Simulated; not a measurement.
# Run report: C₇H₁₀, molecular dynamics (part 1 of 3)

- system: C₇H₁₀
- method: RKS revPBE/6-31G*

The geometry comes from this level: PBE0-D4/def2-TZVP. Figures and captions count atoms from 1; the log counts them from 0 in places.

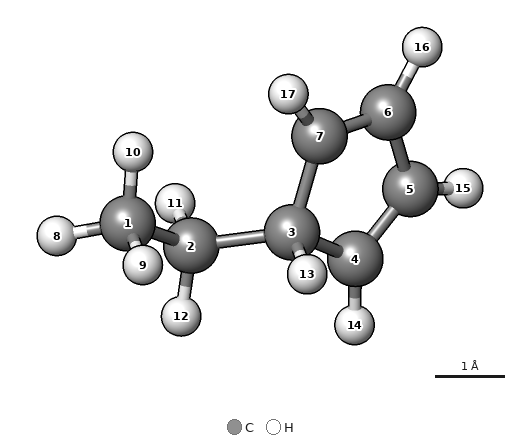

The structure as given in the input (ball-and-stick view, seen at a tilt; atoms are numbered from 1 in the order of the input). Bond lengths as drawn: C–C 1.34 to 1.53 Å and C–H 1.08 to 1.10 Å.

### Input
```yaml
crystal:
  periodic: [false, false, false]
  atoms:
    - {symbol: C, position_ang: [1.914085, -0.946618, 0.972070]}
    - {symbol: C, position_ang: [0.840698, -1.011894, -0.099816]}
    - {symbol: C, position_ang: [0.165524, 0.335972, -0.372395]}
    - {symbol: C, position_ang: [-0.842373, 0.293323, -1.477753]}
    - {symbol: C, position_ang: [-2.019636, 0.757149, -1.034329]}
    - {symbol: C, position_ang: [-1.883761, 1.132633, 0.370387]}
    - {symbol: C, position_ang: [-0.626545, 0.891761, 0.770998]}
    - {symbol: H, position_ang: [2.390700, -1.919927, 1.108546]}
    - {symbol: H, position_ang: [2.695308, -0.228797, 0.706070]}
    - {symbol: H, position_ang: [1.500614, -0.645280, 1.937133]}
    - {symbol: H, position_ang: [0.068471, -1.734706, 0.181482]}
    - {symbol: H, position_ang: [1.279516, -1.373073, -1.035572]}
    - {symbol: H, position_ang: [0.953597, 1.060006, -0.638479]}
    - {symbol: H, position_ang: [-0.621729, -0.070452, -2.472683]}
    - {symbol: H, position_ang: [-2.931701, 0.845246, -1.610692]}
    - {symbol: H, position_ang: [-2.680909, 1.540778, 0.978692]}
    - {symbol: H, position_ang: [-0.221063, 1.073481, 1.756741]}
basis:
  gaussian: {orbitals: "6-31G*"}
hamiltonian: {xc: {name: revPBE}}
md: {timestep: 1 fs, n_steps: 30, ensemble: nve, temperature: 700, initial_velocities: maxwell_boltzmann, seed: 147}
```

Run on 4 threads of Arm Neoverse V1, 23 GiB of memory available, shared host.

Launched with:
```bash
dft run in.yaml --threads 4 --pin off --events-out ev --progress --plain --max-ram 11315MiB
```

### The program's output
```
Functional definition: revPBE
  name "revPBE"
  cite "Zhang & Yang, Phys. Rev. Lett. 80, 890 (1998) doi:10.1103/PhysRevLett.80.890"
  cite "Perdew, Burke & Ernzerhof, Phys. Rev. Lett. 77, 3865 (1996) doi:10.1103/PhysRevLett.77.3865"
  parameter kappa = 1.245
  parameter beta = 0.06672455060314922
  exchange = pbe_x(kappa = kappa, mu = beta*pi^2/3)
  correlation = pbe_c(beta = beta)
1593 factors; their error is unknown
mean field evaluation 1: about -7406.8876 eV, gradient 6.9e1 eV
mean field evaluation 2: about -7395.2145 eV, gradient 9.6e1 eV
mean field evaluation 4: about -7418.9481 eV, gradient 7.1e0 eV
mean field evaluation 8: about -7418.9399 eV, gradient 5.3e-1 eV
mean field evaluation 16: about -7418.9405 eV, gradient 3.0e-4 eV
mean field -7418.94050084 eV, -272.6410346674 hartree, gradient 1.1e-5 eV, S^2 0.000000; 0 other end points of the search recorded, 0 dependent functions left out
the calculation of the forces begins
reference -7418.94053311 eV, -272.6410358532 hartree; 26, 26 occupied and 99, 99 virtual orbitals, 1593 factors
md step     0: t =     0.00 fs  T =   700.0 K  F+E_penalty+E_count = -7418.94050084 eV  E_kin = 1.357230 eV  conserved = -7417.58327085 eV  (31 SCF iters)
these checks for a lower state are left out or cut short: starts, cluster_reference, orbital_swaps, neighbouring_geometries, increment
1593 factors; their error is unknown
mean field -7418.78518309 eV, -272.6353268455 hartree, gradient 1.7e-5 eV, S^2 0.000000; 0 other end points of the search recorded, 0 dependent functions left out
the calculation of the forces begins
reference -7418.78521543 eV, -272.6353280340 hartree; 26, 26 occupied and 99, 99 virtual orbitals, 1593 factors
md step     1: t =     1.00 fs  T =   627.9 K  F+E_penalty+E_count = -7418.78518309 eV  E_kin = 1.217441 eV  conserved = -7417.56774253 eV  (31 SCF iters)
[... from here on the SCF iterations and repeated set-up lines of each step are left out, up to the last step ...]
md step     2: t =     2.00 fs  T =   458.4 K  F+E_penalty+E_count = -7418.43077559 eV  E_kin = 0.888876 eV  conserved = -7417.54189919 eV  (32 SCF iters)
md step     3: t =     3.00 fs  T =   361.0 K  F+E_penalty+E_count = -7418.24096766 eV  E_kin = 0.700021 eV  conserved = -7417.54094634 eV  (31 SCF iters)
md step     4: t =     4.00 fs  T =   362.9 K  F+E_penalty+E_count = -7418.25379124 eV  E_kin = 0.703608 eV  conserved = -7417.55018319 eV  (32 SCF iters)
md step     5: t =     5.00 fs  T =   398.0 K  F+E_penalty+E_count = -7418.32811946 eV  E_kin = 0.771774 eV  conserved = -7417.55634569 eV  (32 SCF iters)
md step     6: t =     6.00 fs  T =   404.5 K  F+E_penalty+E_count = -7418.34814087 eV  E_kin = 0.784335 eV  conserved = -7417.56380602 eV  (31 SCF iters)
md step     7: t =     7.00 fs  T =   334.0 K  F+E_penalty+E_count = -7418.21089409 eV  E_kin = 0.647623 eV  conserved = -7417.56327105 eV  (32 SCF iters)
md step     8: t =     8.00 fs  T =   216.1 K  F+E_penalty+E_count = -7417.96205230 eV  E_kin = 0.418940 eV  conserved = -7417.54311229 eV  (33 SCF iters)
md step     9: t =     9.00 fs  T =   191.9 K  F+E_penalty+E_count = -7417.90476067 eV  E_kin = 0.372053 eV  conserved = -7417.53270790 eV  (33 SCF iters)
md step    10: t =    10.00 fs  T =   314.3 K  F+E_penalty+E_count = -7418.16910451 eV  E_kin = 0.609416 eV  conserved = -7417.55968826 eV  (33 SCF iters)
md step    11: t =    11.00 fs  T =   416.3 K  F+E_penalty+E_count = -7418.38523418 eV  E_kin = 0.807242 eV  conserved = -7417.57799246 eV  (33 SCF iters)
md step    12: t =    12.00 fs  T =   374.2 K  F+E_penalty+E_count = -7418.28605734 eV  E_kin = 0.725532 eV  conserved = -7417.56052540 eV  (33 SCF iters)
md step    13: t =    13.00 fs  T =   285.4 K  F+E_penalty+E_count = -7418.09555205 eV  E_kin = 0.553327 eV  conserved = -7417.54222517 eV  (34 SCF iters)
md step    14: t =    14.00 fs  T =   270.1 K  F+E_penalty+E_count = -7418.07018162 eV  E_kin = 0.523785 eV  conserved = -7417.54639684 eV  (32 SCF iters)
md step    15: t =    15.00 fs  T =   319.4 K  F+E_penalty+E_count = -7418.17064059 eV  E_kin = 0.619207 eV  conserved = -7417.55143318 eV  (32 SCF iters)
md step    16: t =    16.00 fs  T =   387.4 K  F+E_penalty+E_count = -7418.30608105 eV  E_kin = 0.751078 eV  conserved = -7417.55500326 eV  (31 SCF iters)
md step    17: t =    17.00 fs  T =   435.6 K  F+E_penalty+E_count = -7418.40646991 eV  E_kin = 0.844598 eV  conserved = -7417.56187188 eV  (32 SCF iters)
md step    18: t =    18.00 fs  T =   422.0 K  F+E_penalty+E_count = -7418.38098440 eV  E_kin = 0.818183 eV  conserved = -7417.56280125 eV  (32 SCF iters)
md step    19: t =    19.00 fs  T =   359.9 K  F+E_penalty+E_count = -7418.24653648 eV  E_kin = 0.697782 eV  conserved = -7417.54875400 eV  (51 SCF iters)
md step    20: t =    20.00 fs  T =   350.2 K  F+E_penalty+E_count = -7418.21953144 eV  E_kin = 0.678948 eV  conserved = -7417.54058380 eV  (31 SCF iters)
md step    21: t =    21.00 fs  T =   433.6 K  F+E_penalty+E_count = -7418.40204733 eV  E_kin = 0.840716 eV  conserved = -7417.56133083 eV  (31 SCF iters)
md step    22: t =    22.00 fs  T =   485.4 K  F+E_penalty+E_count = -7418.51451548 eV  E_kin = 0.941162 eV  conserved = -7417.57335300 eV  (31 SCF iters)
md step    23: t =    23.00 fs  T =   427.1 K  F+E_penalty+E_count = -7418.38458507 eV  E_kin = 0.828063 eV  conserved = -7417.55652195 eV  (31 SCF iters)
md step    24: t =    24.00 fs  T =   345.6 K  F+E_penalty+E_count = -7418.21743454 eV  E_kin = 0.670108 eV  conserved = -7417.54732662 eV  (31 SCF iters)
md step    25: t =    25.00 fs  T =   308.5 K  F+E_penalty+E_count = -7418.14866984 eV  E_kin = 0.598149 eV  conserved = -7417.55052054 eV  (31 SCF iters)
md step    26: t =    26.00 fs  T =   304.7 K  F+E_penalty+E_count = -7418.14099436 eV  E_kin = 0.590873 eV  conserved = -7417.55012101 eV  (31 SCF iters)
md step    27: t =    27.00 fs  T =   325.3 K  F+E_penalty+E_count = -7418.18198321 eV  E_kin = 0.630690 eV  conserved = -7417.55129345 eV  (31 SCF iters)
md step    28: t =    28.00 fs  T =   356.5 K  F+E_penalty+E_count = -7418.24725847 eV  E_kin = 0.691230 eV  conserved = -7417.55602885 eV  (32 SCF iters)
md step    29: t =    29.00 fs  T =   369.2 K  F+E_penalty+E_count = -7418.27451440 eV  E_kin = 0.715794 eV  conserved = -7417.55872061 eV  (31 SCF iters)
these checks for a lower state are left out or cut short: starts, cluster_reference, orbital_swaps, neighbouring_geometries, increment
1593 factors; their error is unknown
mean field evaluation 256: about -7418.2430 eV, gradient 4.6e-3 eV
mean field -7418.24300902 eV, -272.6154023157 hartree, gradient 2.0e-5 eV, S^2 0.000000; 0 other end points of the search recorded, 0 dependent functions left out
the calculation of the forces begins
reference -7418.24304158 eV, -272.6154035124 hartree; 26, 26 occupied and 99, 99 virtual orbitals, 1593 factors
1593 factors; their error is unknown
mean field -7418.24300902 eV, -272.6154023157 hartree, gradient 2.0e-5 eV, S^2 0.000000; 1 other end points of the search recorded, 0 dependent functions left out
the calculation of the forces begins
reference -7418.24304158 eV, -272.6154035124 hartree; 26, 26 occupied and 99, 99 virtual orbitals, 1593 factors
md step    30: t =    30.00 fs  T =   355.6 K  F+E_penalty+E_count = -7418.24300902 eV  E_kin = 0.689417 eV  conserved = -7417.55359251 eV  (51 SCF iters)
```

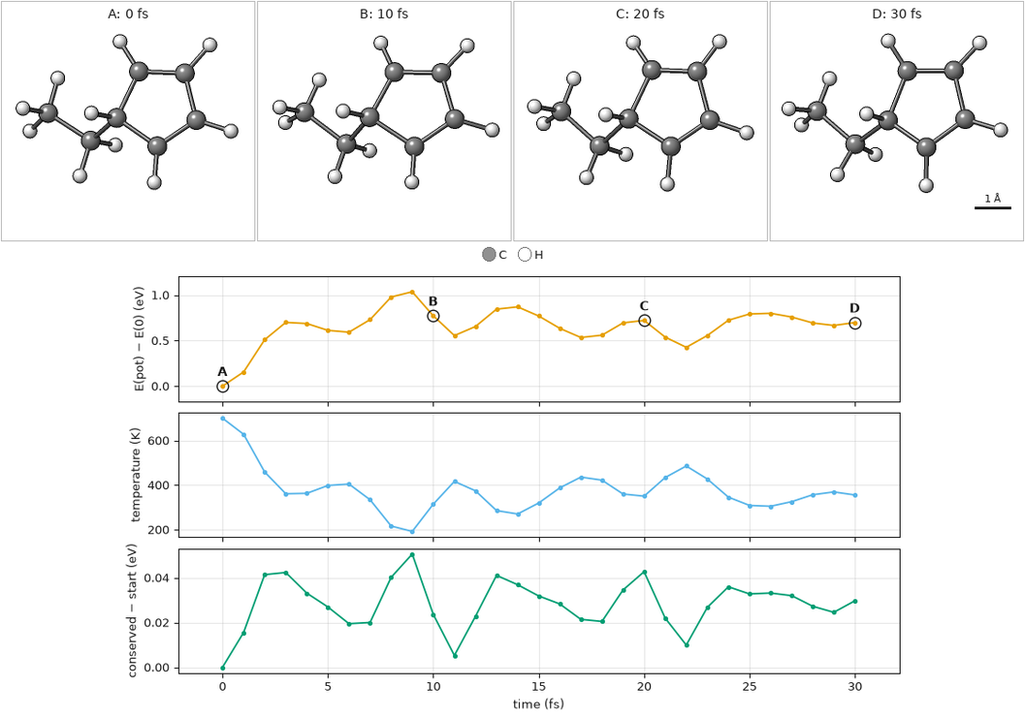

Frames of the molecular dynamics (ball-and-stick, seen at a tilt) above the curves, on which the letters mark them. The trajectory kept here has 31 frames over 30 fs. The temperature starts at 700 K, ranges from 192 to 700 K and averages 374 K over the second half. The potential energy ends 0.697 eV above its first value. The conserved quantity stays within 0.051 eV. After an unweighted best fit of the last frame on the first, the root-mean-square displacement is 0.17 Å, and H11 has moved furthest (0.37 Å).

```
Total energy: -7418.24304158 eV, -272.6154035124 hartree
Atom 0 at     1.891307    -0.931622     1.037700 Å, force     1.442742     0.042763    -2.558431 eV/Å
Atom 1 at     0.963330    -1.033014    -0.184620 Å, force    -0.977445     0.342764     1.804860 eV/Å
Atom 2 at     0.093350     0.256911    -0.412554 Å, force     1.862334    -0.115992     1.369054 eV/Å
Atom 3 at    -0.855710     0.291332    -1.516691 Å, force    -1.855191    -1.022040    -0.078138 eV/Å
Atom 4 at    -2.031981     0.770212    -1.007148 Å, force    -1.929026     1.404174    -1.594495 eV/Å
Atom 5 at    -1.899096     1.211075     0.415989 Å, force     1.049534    -1.073160    -1.679875 eV/Å
Atom 6 at    -0.625225     0.865391     0.815175 Å, force    -1.784537    -0.381257    -2.432284 eV/Å
Atom 7 at     2.269271    -1.897697     1.311069 Å, force     0.536994    -1.081230     0.012763 eV/Å
Atom 8 at     2.761769    -0.301488     0.753117 Å, force    -0.123357     0.062171     0.512324 eV/Å
Atom 9 at     1.416894    -0.592879     1.886351 Å, force    -1.285116     1.326156     2.242724 eV/Å
Atom 10 at     0.325858    -1.900007     0.017031 Å, force    -0.614561    -0.115773    -0.219444 eV/Å
Atom 11 at     1.585259    -1.307921    -0.999210 Å, force     0.560830    -0.064585    -1.572017 eV/Å
Atom 12 at     0.773135     1.072673    -0.707302 Å, force     0.776944     0.322303     0.149408 eV/Å
Atom 13 at    -0.726976    -0.223412    -2.484513 Å, force     0.107163     0.427983     0.239317 eV/Å
Atom 14 at    -2.941721     1.035670    -1.707928 Å, force     1.381443    -0.640359     1.511503 eV/Å
Atom 15 at    -2.694073     1.740337     0.912557 Å, force    -0.240854     0.277425     0.568540 eV/Å
Atom 16 at    -0.193410     1.184633     1.707384 Å, force     1.092104     0.288655     1.724189 eV/Å
Dipole moment:     0.150202    -0.010096     0.009008 e Å
```

### Trajectory as extended XYZ (Å, eV, eV/Å), 28 of the 31 frames kept, from step=0 to step=30
```
17
Properties=species:S:1:pos:R:3:forces:R:3 step=0 time_fs=0.0 energy=-7418.94050 temperature=700.0
C     1.9141   -0.9466    0.9721    0.1422  -0.0443   0.1157
C     0.8407   -1.0119   -0.0998    0.0099  -0.1648  -0.0488
C     0.1655    0.3360   -0.3724    0.1423   0.1046  -0.0483
C    -0.8424    0.2933   -1.4778    0.5095  -0.2680  -0.5527
C    -2.0196    0.7571   -1.0343   -0.7702   0.2295   0.0639
C    -1.8838    1.1326    0.3704   -0.7768   0.2048  -0.0334
C    -0.6265    0.8918    0.7710    0.6030   0.0112   0.4998
H     2.3907   -1.9199    1.1085    0.1931  -0.3586   0.0638
H     2.6953   -0.2288    0.7061    0.3027   0.2504  -0.0737
H     1.5006   -0.6453    1.9371   -0.1188   0.0964   0.3575
H     0.0685   -1.7347    0.1815   -0.2562  -0.2706   0.0879
H     1.2795   -1.3731   -1.0356    0.1682  -0.1590  -0.3378
H     0.9536    1.0600   -0.6385    0.2881   0.2290  -0.0950
H    -0.6217   -0.0705   -2.4727    0.1022  -0.1416  -0.3796
H    -2.9317    0.8452   -1.6107   -0.3721   0.0449  -0.2109
H    -2.6809    1.5408    0.9787   -0.3311   0.1623   0.2223
H    -0.2211    1.0735    1.7567    0.1640   0.0738   0.3692
17
Properties=species:S:1:pos:R:3:forces:R:3 step=1 time_fs=1.0 energy=-7418.78518 temperature=627.9
C     1.9144   -0.9435    0.9691   -0.2240  -0.3168   1.5329
C     0.8392   -1.0105   -0.1071    0.5267  -1.0145  -0.5312
C     0.1757    0.3334   -0.3634    0.5391   0.8779  -0.7669
C    -0.8455    0.2856   -1.4738    0.1242   0.3112   0.0918
C    -2.0310    0.7645   -1.0363    1.6895  -0.2260   1.1470
C    -1.8799    1.1371    0.3678   -1.2558   0.2992  -0.0887
C    -0.6259    0.8871    0.7620    0.9765   0.3275   2.0846
H     2.4029   -1.9321    1.1560   -0.1874   0.3463  -0.2037
H     2.6944   -0.2240    0.6934    0.2262   0.1976   0.0921
H     1.4527   -0.6338    1.9746    0.6178  -0.2097  -1.0584
H     0.0760   -1.7574    0.1800   -0.0619   0.0261  -0.0814
H     1.3000   -1.3748   -1.0721   -0.2776   0.1669   0.5370
H     1.0060    1.0810   -0.6234   -0.6752  -0.5417   0.1048
H    -0.6348   -0.0519   -2.4627    0.2808  -0.4114  -0.9261
H    -2.9154    0.8217   -1.5644   -2.1288   0.2071  -1.3754
H    -2.6994    1.5419    0.9636   -0.0061   0.0684   0.1922
H    -0.2373    1.0605    1.7956   -0.1640  -0.1080  -0.7509
17
Properties=species:S:1:pos:R:3:forces:R:3 step=2 time_fs=2.0 energy=-7418.43078 temperature=458.4
C     1.9145   -0.9405    0.9674   -0.3633  -0.5434   2.3148
C     0.8381   -1.0099   -0.1148    0.9188  -1.7082  -0.7312
C     0.1863    0.3315   -0.3550    0.6494   1.3568  -1.3163
C    -0.8485    0.2782   -1.4699   -0.1506   0.7183   0.3471
C    -2.0410    0.7716   -1.0373    3.3375  -0.5269   1.7048
C    -1.8771    1.1418    0.3651   -1.6230   0.3844  -0.0683
C    -0.6244    0.8827    0.7547    1.0644   0.5602   3.2017
H     2.4132   -1.9409    1.2016   -0.4777   0.8817  -0.4728
H     2.6956   -0.2173    0.6816    0.0851   0.0773   0.2595
H     1.4106   -0.6243    2.0019    1.1026  -0.3480  -1.8524
H     0.0829   -1.7799    0.1777    0.1159   0.3213  -0.2362
H     1.3179   -1.3749   -1.1034   -0.5880   0.3737   1.1240
H     1.0520    1.0968   -0.6074   -1.3092  -1.0121   0.1913
H    -0.6452   -0.0373   -2.4615    0.3742  -0.5386  -1.1219
H    -2.9194    0.8002   -1.5313   -3.1541   0.2315  -2.0078
H    -2.7179    1.5436    0.9502    0.3232  -0.0290   0.1490
H    -0.2551    1.0465    1.8273   -0.3051  -0.1990  -1.4856
```

Cost: the run behind this (17 atoms in its input) took 58 s on 4 threads of Arm Neoverse V1. The machine was shared, so the time is rough. The program was a development build.
